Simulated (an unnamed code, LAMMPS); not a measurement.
# Ca2+ PF6- in sulfolane and 1,3-dioxolane at 350 K (197 atoms): a short ab initio trajectory

Wanted: a short trajectory of Ca2+ PF6- in sulfolane and 1,3-dioxolane at 350 K (197 atoms) with its pair distributions.

Method: Kohn-Sham DFT, PBEsol, PAW (set soft_2), plane waves, in the unnamed code.

### Step 1. Set-up

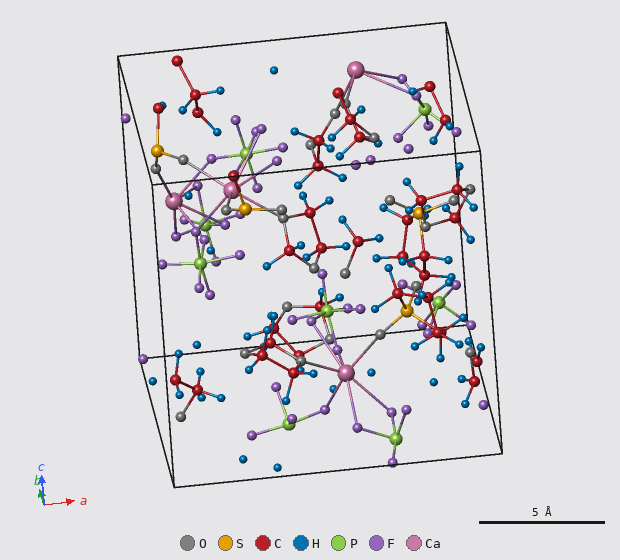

The cell as given, slightly off an axis (oxygen grey, sulfur orange, carbon red, hydrogen blue, phosphorus green, fluorine purple, calcium pink). Bonds to atoms that aren't drawn are left out. Some periodic images of atoms are drawn too.

The cell holds 197 atoms: 22 O, 4 S, 37 C, 74 H, 8 P, 48 F and 4 Ca. Its edges and angles: a = 13.294 Å, b = 13.294 Å, c = 13.294 Å, α = 90.0°, β = 90.0°, γ = 90.0°. 4 sulfolane, 7 1,3-dioxolane, 4 Ca2+, 8 PF6- placed at random, at 1.64 g/cm³; overlaps pushed apart, then 10 ps at 550 K with stiff harmonic cages for PF6 and BF4 with UFF radii; divalent ions of Li, Roberts, Chakravorty and Merz (J. Chem. Theory Comput. 9, 2733 (2013)); MMFF94 bonds, angles, torsions, charges and radii (Halgren, J. Comput. Chem. 17, 490 (1996)) in harmonic and 12-6 forms; charges of ions scaled by 0.8. Snapshot after 30 ps at 350 K and fixed volume.

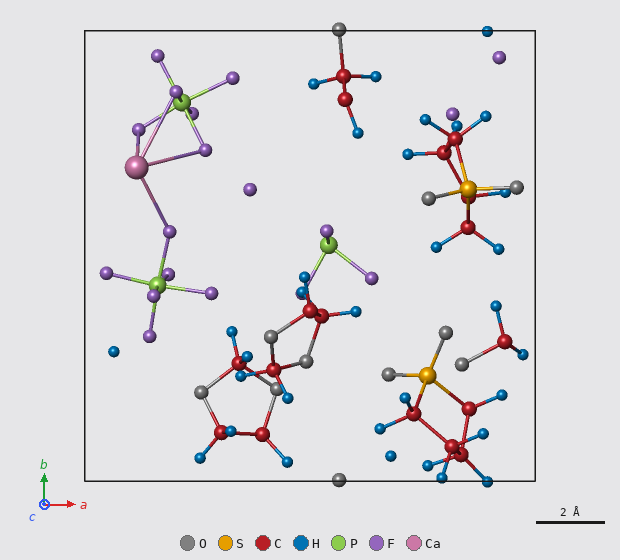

A slice 6 Å thick through the middle of the cell. Bonds to atoms that aren't drawn are left out.

Limits known from the start: The network of contacts between molecules at the start is that of the classical potential that made the cell. The functional has no dispersion term, which matters for the binding between molecules or layers. The density was typed from a rule of thumb and may lie off the real one at this temperature. Sampling is at Γ alone, for a cell whose shortest periodic width is 13 Å.

### Step 2. The classical run that made the cell

A classical potential supplies the starting structure, since it reaches far longer times than DFT.

This step: classical MD, stiff harmonic cages for PF6 and BF4 with UFF radii; divalent ions of Li, Roberts, Chakravorty and Merz (J. Chem. Theory Comput. 9, 2733 (2013)); MMFF94 bonds, angles, torsions, charges and radii (Halgren, J. Comput. Chem. 17, 490 (1996)) in harmonic and 12-6 forms; charges of ions scaled by 0.8 (LAMMPS 22 Jul 2025 - Update 4).

Input file in.lmp:

```
# Ca2+ PF6- in sulfolane and 1,3-dioxolane
units real
atom_style full
boundary p p p
bond_style harmonic
angle_style harmonic
dihedral_style opls
improper_style harmonic
special_bonds lj 0 0 0.5 coul 0 0 0.75
read_data data.lmp
neigh_modify delay 0 every 1 check yes one 4000
comm_modify cutoff 12.0
timestep 0.5
thermo_style custom step time temp pe press density
thermo_modify norm yes
# push overlapping molecules apart
pair_style soft 2.6
pair_coeff * * 0.0
variable a equal ramp(1,60)
fix ad all adapt 1 pair soft a * * v_a
velocity all create 550 195663 mom yes dist gaussian
fix lim all nve/limit 0.03
fix lan all langevin 550 550 50 195664 zero yes
thermo 1000
run 3000 post no
unfix ad
pair_style lj/cut/coul/long 9.0
pair_modify mix arithmetic tail yes
pair_coeff 1 1 0.0763 3.0960   # O
pair_coeff 2 2 0.2681 3.4180   # S
pair_coeff 3 3 0.0678 3.3680   # C
pair_coeff 4 4 0.0216 2.5400   # H
pair_coeff 5 5 0.0763 3.0430   # O
pair_coeff 6 6 0.3050 3.6946   # P
# [... 20 lines left out ...]
compute msd all msd com yes
thermo 7500
fix md all nvt temp 350 350 100
run 30000 post no
print "== T350: mean square displacement over the hold $(c_msd[4]:%.2f) A^2"
unfix md
uncompute msd
write_dump all custom T350.dump id type xs ys zs modify sort id
```

On the command line:

```
$ lmp -in in.lmp -log none -nocite
```

Numbers of over 12 decimals in the logs are rounded to 6 here.

The log of the run:

```text
LAMMPS (22 Jul 2025 - Update 4)
Reading data file ...
  orthogonal box = (0 0 0) to (13.2945 13.2945 13.2945)
  197 atoms
  orthogonal box = (0 0 0) to (13.2945 13.2945 13.2945)
  281 bonds
  260 angles
  311 dihedrals
WARNING: Bond/angle/dihedral extent > half of periodic box length
   Step          Time           Temp          PotEng         Press         Density
         0   0              550            0.49974417     2199.9666      1.639001
      1000   500            541.69185      1.9895042      24490.391      1.639001
      2000   1000           503.59696      1.712726       18678.82       1.639001
[... 45 lines left out ...]
5000 steps with 197 atoms
WARNING: Bond/angle/dihedral extent > half of periodic box length
   Step          Time           Temp          PotEng         Press         Density
[... 2 lines left out ...]
     30000   29000          339.44678     -5.2950661      5131.495       1.639001
     37500   36500          338.55827     -5.3730834      534.80157      1.639001
     45000   44000          348.12123     -5.3740783     -601.56819      1.639001
     47000   46000          350.73384     -5.3608591      6636.9063      1.639001
WARNING: Bond/angle/dihedral extent > half of periodic box length
30000 steps with 197 atoms
== T350: mean square displacement over the hold 4.50 A^2
```

The input also reads data.lmp (atoms, bonds and types; not printed here).

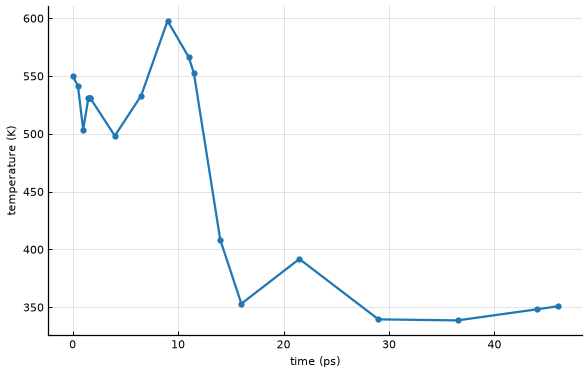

Temperature, plotted against time.

### Step 3. Single point at the start

A single point comes first, to see the forces before anything moves.

Input file input.yaml:

```yaml
crystal:
  lattice:
    - [13.2945, 0.0, 0.0]
    - [0.0, 13.2945, 0.0]
    - [0.0, 0.0, 13.2945]
  atoms:
    - { symbol: O, position: [0.06038, 0.6023, 0.79053] }
    - { symbol: S, position: [0.06383, 0.53445, 0.87768] }
    - { symbol: O, position: [0.13422, 0.45175, 0.8755] }
    - { symbol: C, position: [0.08227, 0.61001, 0.98471] }
    - { symbol: C, position: [0.9899, 0.60687, 0.04781] }
    - { symbol: C, position: [0.90455, 0.56294, 0.98472] }
    - { symbol: C, position: [0.93943, 0.49904, 0.89665] }
    - { symbol: H, position: [0.10003, 0.68822, 0.95784] }
    - { symbol: H, position: [0.14747, 0.58724, 0.03124] }
    - { symbol: H, position: [0.97486, 0.67477, 0.08735] }
    - { symbol: H, position: [0.00146, 0.56342, 0.11182] }
    - { symbol: H, position: [0.85591, 0.62069, 0.94935] }
    - { symbol: H, position: [0.84826, 0.52348, 0.03085] }
    - { symbol: H, position: [0.94479, 0.41793, 0.91071] }
    - { symbol: H, position: [0.89999, 0.51256, 0.8273] }
    - { symbol: O, position: [0.675, 0.2365, 0.32969] }
    - { symbol: S, position: [0.76131, 0.23372, 0.39885] }
    - { symbol: O, position: [0.8017, 0.32894, 0.43638] }
    - { symbol: C, position: [0.73045, 0.14919, 0.4962] }
    - { symbol: C, position: [0.81541, 0.07636, 0.50424] }
    - { symbol: C, position: [0.83546, 0.05865, 0.39325] }
    - { symbol: C, position: [0.8535, 0.15988, 0.34839] }
    - { symbol: H, position: [0.65567, 0.11599, 0.46763] }
    - { symbol: H, position: [0.7113, 0.18449, 0.56747] }
    - { symbol: H, position: [0.79288, 0.00694, 0.54447] }
    - { symbol: H, position: [0.88449, 0.10501, 0.53414] }
    - { symbol: H, position: [0.76175, 0.03408, 0.36684] }
    - { symbol: H, position: [0.89397, 0.99816, 0.37377] }
    - { symbol: H, position: [0.92608, 0.19089, 0.37629] }
    - { symbol: H, position: [0.84669, 0.16389, 0.26308] }
    - { symbol: O, position: [0.76362, 0.62703, 0.59707] }
    - { symbol: S, position: [0.85169, 0.64786, 0.53526] }
    [... 159 atom lines left out ...]
    - { symbol: F, position: [0.8166, 0.81449, 0.71784] }
    - { symbol: F, position: [0.85145, 0.94448, 0.85322] }
    - { symbol: Ca, position: [0.11527, 0.69615, 0.63694] }
    - { symbol: Ca, position: [0.26746, 0.35393, 0.80152] }
    - { symbol: Ca, position: [0.70531, 0.83945, 0.94398] }
    - { symbol: Ca, position: [0.56595, 0.27508, 0.1978] }
kpoints:
  mp_grid: { grid: [1, 1, 1] }
hamiltonian:
  xc: pbesol
scf:
  occupations: { method: fermi_dirac, width: 0.05 }
output:
  forces: true
  stress: true
```

On the command line:

```
$ dft run input.yaml --threads 4 --pin off --max-ram 8192MiB --backend cpu --events-out ev --progress --plain --runs-dir out
```

The log of the run:

```text
Engine: dft, aarch64-unknown-linux-gnu
Pseudopotentials: kind: paw
Pseudopotential: O, paw, valence charge 6, recommended cutoff 420 eV (normal), O.paw
Pseudopotential: S, paw, valence charge 6, recommended cutoff 420 eV (normal), S.paw
Pseudopotential: C, paw, valence charge 4, recommended cutoff 420 eV (normal), C.paw
Pseudopotential: H, paw, valence charge 1, recommended cutoff 420 eV (normal), H.paw
Pseudopotential: P, paw, valence charge 5, recommended cutoff 420 eV (normal), P.paw
Pseudopotential: F, paw, valence charge 7, recommended cutoff 420 eV (normal), F.paw
Pseudopotential: Ca, paw, valence charge 10, recommended cutoff 420 eV (normal), Ca.paw
Functional definition: PBEsol
  exchange = pbesol_x
  correlation = pbesol_c
Crystal: 197 atoms, lattice volume = 2349.720 Å³
Basis set: ecut = 420 eV, 45961 PW (Γ), exchange–correlation on 180×180×180 points (8 copies of the dense FFT grid, shifted against one another)
Bands: 594, of which v1, the nominal top of the filled ones, is band 397 counted from 1 (396 counted from 0)
Symmetry: 1 space group operations
Space group: P1 (ITA 1), of the structure as read, at distance tolerance 1.3e-4 Å
k-points: 1
Non-local potential: O, projectors of the file, l = 0: 2, l = 1: 2, l = 2: 1
Non-local potential: S, projectors of the file, l = 0: 2, l = 1: 2, l = 2: 2
Non-local potential: C, projectors of the file, l = 0: 2, l = 1: 2, l = 2: 1
Non-local potential: H, projectors of the file, l = 0: 2, l = 1: 1
Non-local potential: P, projectors of the file, l = 0: 2, l = 1: 2, l = 2: 2
Non-local potential: F, projectors of the file, l = 0: 2, l = 1: 2, l = 2: 1
Non-local potential: Ca, projectors of the file, l = 0: 3, l = 1: 2, l = 2: 2
PAW form: soft (Blöchl's): semilocal exchange-correlation on the pseudo side does not see the compensation charge
PAW frozen core: O, regenerated for the run's functional, and the local potential with it (the file was generated under x = pbe(κ = 0.804, μ = 0.219515), c = pbe(β = 0.066725))
PAW frozen core: S, regenerated for the run's functional, and the local potential with it (the file was generated under x = pbe(κ = 0.804, μ = 0.219515), c = pbe(β = 0.066725))
PAW frozen core: C, regenerated for the run's functional, and the local potential with it (the file was generated under x = pbe(κ = 0.804, μ = 0.219515), c = pbe(β = 0.066725))
PAW frozen core: P, regenerated for the run's functional, and the local potential with it (the file was generated under x = pbe(κ = 0.804, μ = 0.219515), c = pbe(β = 0.066725))
PAW frozen core: F, regenerated for the run's functional, and the local potential with it (the file was generated under x = pbe(κ = 0.804, μ = 0.219515), c = pbe(β = 0.066725))
PAW frozen core: Ca, regenerated for the run's functional, and the local potential with it (the file was generated under x = pbe(κ = 0.804, μ = 0.219515), c = pbe(β = 0.066725))
PAW one-centre angular grid: O, 110 points (default); XC on 64 Gauss nodes
PAW one-centre angular grid: S, 110 points (default); XC on 64 Gauss nodes
PAW one-centre angular grid: C, 110 points (default); XC on 64 Gauss nodes
PAW one-centre angular grid: H, 110 points (default); XC on 64 Gauss nodes
PAW one-centre angular grid: P, 110 points (default); XC on 64 Gauss nodes
PAW one-centre angular grid: F, 110 points (default); XC on 64 Gauss nodes
PAW one-centre angular grid: Ca, 110 points (default); XC on 64 Gauss nodes
Initial density: superposition of atomic densities (neutral atoms: chi_scale 0, normalization atom), corrected by the library's trained network
Initial wavefunctions: pseudopotential atomic-orbital guess
Functional: x = pbesol(κ = 0.804, μ = 0.123457), c = pbesol(β = 0.046)
SCF iter   1: F=—  HF=-77705.432882 eV  |F-HF|=—  |Δ(HF+E_count)|=         —  Δρ=9.97e-3  dr2=2.06e0  ethr=1.77e-3  ⟨swp⟩=8.0  Hψ=3524  notcnv=0  defer=142
preconditioner: auto → Resta (q_TF=auto, 2.277 Å⁻¹)  ε∞=2.5  [insulator: Δε(μ)=4.652 eV  Ē_g=17.207 eV  σ=0.050 eV  W_gap=1.00  n_scr=460 (ndim 8)  ℏωp=21.3 eV  f_vac=0.300  D(μ)=0.00/eV (n_scr^D=0)  ε∞_Penn≈2.5]
SCF iter   2: F=—  HF=-77704.866680 eV  |F-HF|=—  |Δ(HF+E_count)|=   5.66e-1  Δρ=3.26e-3  dr2=2.98e-1  ethr=2.60e-4  ⟨swp⟩=2.0  Hψ=1025  notcnv=0  defer=191
SCF iter   3: F=—  HF=-77704.819403 eV  |F-HF|=—  |Δ(HF+E_count)|=   4.73e-2  Δρ=1.45e-3  dr2=9.07e-2  ethr=3.75e-5  ⟨swp⟩=3.0  Hψ=704  notcnv=0  defer=57
automatic band count: iteration 3 solves 460 bands in place of 594: the levels show a gap, and the empty bands left out lie too high to hold charge; the band table lists the bands solved (type scf.n_extra_bands for more)
SCF iter   4: F=—  HF=-77704.804338 eV  |F-HF|=—  |Δ(HF+E_count)|=   1.51e-2  Δρ=6.65e-4  dr2=1.16e-2  ethr=1.14e-5  ⟨swp⟩=2.0  Hψ=803  notcnv=0  defer=58
SCF iter   5: F=—  HF=-77704.803676 eV  |F-HF|=—  |Δ(HF+E_count)|=   6.62e-4  Δρ=3.94e-4  dr2=3.29e-3  ethr=1.46e-6  ⟨swp⟩=3.0  Hψ=763  notcnv=0  defer=58
SCF iter   6: F=—  HF=-77704.803437 eV  |F-HF|=—  |Δ(HF+E_count)|=   2.39e-4  Δρ=1.27e-4  dr2=4.09e-4  ethr=4.15e-7  ⟨swp⟩=3.0  Hψ=801  notcnv=0  defer=58
SCF iter   7: F=—  HF=-77704.803477 eV  |F-HF|=—  |Δ(HF+E_count)|=   3.99e-5  Δρ=4.80e-5  dr2=5.48e-5  ethr=5.15e-8  ⟨swp⟩=3.0  Hψ=817  notcnv=0  defer=58
SCF iter   8: F=—  HF=-77704.804152 eV  |F-HF|=—  |Δ(HF+E_count)|=   6.75e-4  Δρ=2.05e-5  dr2=1.02e-5  ethr=6.90e-9  ⟨swp⟩=2.0  Hψ=798  notcnv=0  defer=58
SCF iter   9: F=—  HF=-77704.804154 eV  |F-HF|=—  |Δ(HF+E_count)|=   1.82e-6  Δρ=7.30e-6  dr2=1.41e-6  ethr=1.28e-9  ⟨swp⟩=2.0  Hψ=801  notcnv=0  defer=58
SCF iter  10: F=—  HF=-77704.804154 eV  |F-HF|=—  |Δ(HF+E_count)|=   9.77e-8  Δρ=4.31e-6  dr2=4.08e-7  ethr=1.78e-10  ⟨swp⟩=3.0  Hψ=876  notcnv=0  defer=58
SCF iter  11: F=-77704.804154 eV  HF=-77704.804154 eV  |F-HF|=2.45e-8  |Δ(HF+E_count)|=   7.39e-8  Δρ=1.43e-6  dr2=5.26e-8  ethr=1.26e-11  ⟨swp⟩=3.0  Hψ=1851  notcnv=0
SCF 1 converged in 11 iterations: F = -77704.804154 eV  dr2 = 5.26e-8
  greatest PAW one-centre occupation: 0.996 electrons in one spin orbital (limit 2), on the Ca atom at site 193 (counted from 0), in its partial waves of l = 0
SCF converged after 11 iterations
Free energy (F): -77704.804154 eV
Harris-Foulkes:  -77704.804154 eV  (|F-HF|=2.45e-8)
Internal energy: -77704.804154 eV  (E = F + TS)
E sigma→0 (E₀):  -77704.804154 eV
Fermi energy:    2.568223 eV
--- Per-component energies (eV) ---
  E_band       = -7279.954224
  E_kinetic    = 20449.744874
  E_local      = -90779.529497  (includes V_loc(G=0)·N_el)
  E_nonlocal   = 6331.914487
  E_hartree    = 36420.602909
  E_xc         = -9230.116014
  E_vxc        = -11507.685136  (∫ρ·V_xc dr)
  E_paw        = -26352.862050  (= ΣΔE_a)
  E_vpaw       = -4615.653657  (= ΣTr[D̂ρ^β])
  E_aug_tail   = 0.053072  (compensation charges beyond the density's cutoff)
  E_ewald      = -14549.297976
  E_core_change = 4.686042  (= ΣΔE_core)
  E_smearing   = -0.000000  (= −TS)
  E_closure    = -0.000000  (closes the sum)
  Σ components = -77704.804154   (vs F -77704.804154, Δ=0.00e0)
--- Forces (eV/Å), atoms counted from 1 ---
  atom   1  O      0.29156758    -0.21963137    -0.29624280
  atom   2  S      0.33118159     1.51797192    -1.09406356
  atom   3  O      0.49842224    -0.95484339    -0.13125348
  atom   4  C      1.47740305     1.51886339     0.85527672
  atom   5  C     -0.75180429    -0.48134891    -1.23592912
  atom   6  C     -1.72666642     0.80507861    -0.19814778
  atom   7  C      0.36937374    -0.93492598     1.23965373
  atom   8  H     -0.22932343    -0.70569441    -0.07319674
  atom   9  H      0.06386355    -0.26141641    -0.61395992
  atom  10  H     -0.57834943     1.58598950    -0.30324449
  atom  11  H      0.54728251    -2.07623596     1.53489999
  atom  12  H      0.44873271     0.28079304     0.23076151
  atom  13  H      0.24138548    -0.31892447     0.13024685
  atom  14  H     -0.26924236    -0.20818126     0.12228794
[...]
atom 196  Ca     0.60122567     0.87231609     0.26291807
  atom 197  Ca    -0.17292476     0.36274605     0.81491808
  max |Σ_I F_I| component: 2.16e-4 eV/Å
--- Stress (GPa, compression-positive) ---
        3.487499       1.031038       0.083291
        1.031038       3.323496       0.216579
        0.083291       0.216579       1.861770
  P = ⅓ Tr σ = 2.8909 GPa (28.909 kbar)
```

It took 77 s on 4 threads of Arm Neoverse N1, shared host; peak memory 3.6 GiB.

The run gave:

```
free energy            : -77704.8042 eV
free energy per atom   : -394.4406 eV/atom
SCF cycles             : 11
pressure               : 2.891 GPa
r.m.s. force component : 1.033 eV/Å
longest force          : 6.495 eV/Å
Fermi energy           : 2.568 eV
```

The r.m.s. force component of 1.0 eV/Å and the pressure of 2.9 GPa set the starting point.

Length of the force by element:

| element | coordination | atoms | mean length of the force (eV/Å) | spread | least | most |
| --- | --- | --- | --- | --- | --- | --- |
| C | all | 37 | 1.86 | 0.701 | 0.859 | 3.78 |
| Ca | all | 4 | 0.785 | 0.242 | 0.441 | 1.09 |
| F | all | 48 | 1.73 | 0.886 | 0.512 | 5.18 |
| H | all | 74 | 1.06 | 0.666 | 0.281 | 3.52 |
| O | all | 22 | 1.33 | 0.574 | 0.470 | 2.91 |
| P | all | 8 | 3.62 | 1.28 | 2.28 | 6.49 |
| S | all | 4 | 2.11 | 0.469 | 1.45 | 2.64 |

[end of part 1 of 3]

[Logs are printed without paths, hosts, clocks, repeated set-up lines and the standing remarks that a program may print on its own settings, such as how far it seeks lower states.]

[Hosts, paths, dates, database ids (printed as entryN), source tags and the programs' standing remarks are cut or masked in the printed files.]

[The MMFF94 radii named for the starting cell were scaled by 0.96; in molecules described by MMFF94, hydrogen bound to N, O or S took a small fixed 12-6 site in their place.]
